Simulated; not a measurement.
# NiC₂N₂S₂: which moments are parallel?

NiC₂N₂S₂ in the monoclinic space group C2/m. Collinear spins, PBEsol+U. Red arrows stand for moments up, blue ones for moments down; the arrows' direction in space is only a way to draw them. Other atoms are drawn small. Thin lines mark a cell that repeats in the calculation.

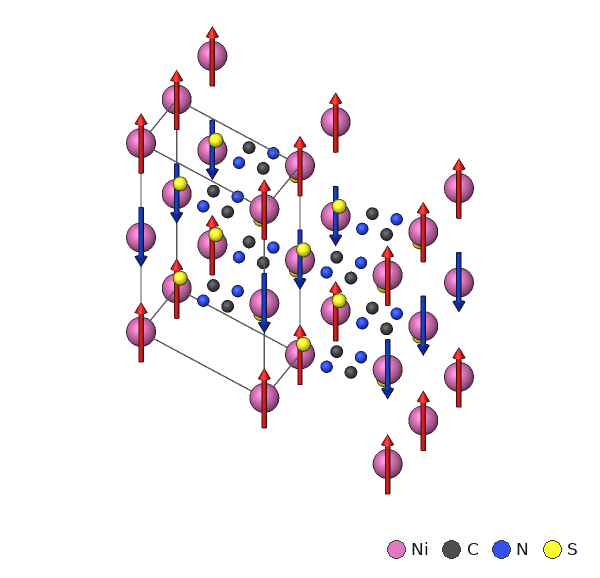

The Ni atoms carry 1.50 μB each, as the program attributes them to the atoms. Counted once each, as many moments point up as down, so the order is antiferromagnetic; the picture shows some atoms more than once. Seen from any one Ni atom, both Ni at 3.62 Å are antiparallel; of the 4 Ni at 5.56 Å, 2 are parallel and 2 antiparallel; both Ni at 6.16 Å are parallel. Whether this order is the lowest in energy takes runs of other orders to tell.

Cost of the run (SCF, PBEsol+U, spin-polarised, NiC2S2N2, 14 atoms, k-mesh 10×5×6, cutoff 420 eV): 3.1 min of wall time on 4 threads of Arm Neoverse V1, shared host.
